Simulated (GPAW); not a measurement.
# The L₃ edge of Pd beside the emission into the same level

Palladium (Pd), cubic, space group Fm3̄m (No. 225), with a = 3.893 Å. The absorbing Pd atom has 12 Pd at 2.75 Å as nearest neighbours. GPAW gave the spectrum, with LDA and dipole transitions into the empty bands. The core level stays filled, so the final states are those of the ground state. Each line is drawn as a Gaussian of 2.25 eV full width that widens to 3.5 eV at 25 eV.

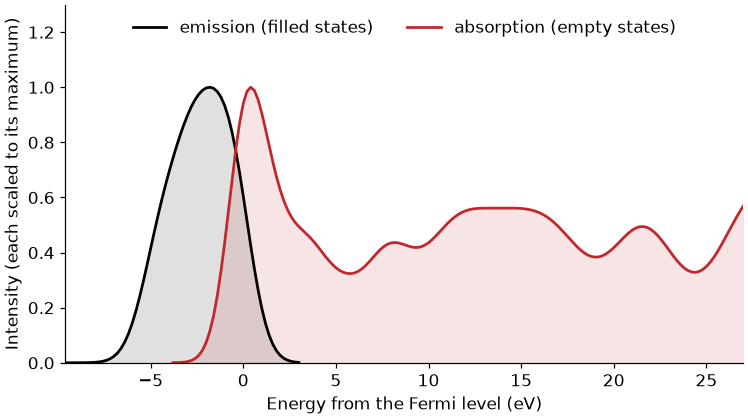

The emission is strongest 1.8 eV below the Fermi level, the absorption 0.4 eV above it. There is no gap on the mesh used, so the filled and empty parts meet. Both parts show d and s states of the Pd atom: emission the filled ones, absorption the empty ones. Small even ripples can come from the mesh. Only the L₃ part is shown: the L₂ edge isn't added. The missing core hole would change the absorption, in the first few eV most of all.

Values given without a source come from calculations.

Run times and hardware (GPAW, LDA, Pd, 1 atom, cutoff 430 eV), all on 4 MPI ranks of Arm Neoverse N1, shared host:

| run | k-mesh | spectrum's k-mesh | empty bands | wall time |
| --- | --- | --- | --- | --- |
| SCF | 11×11×11 | – | – | 10 s |
| core-level spectrum | 15×15×15 | 11×11×11 | 17 | 15 s |
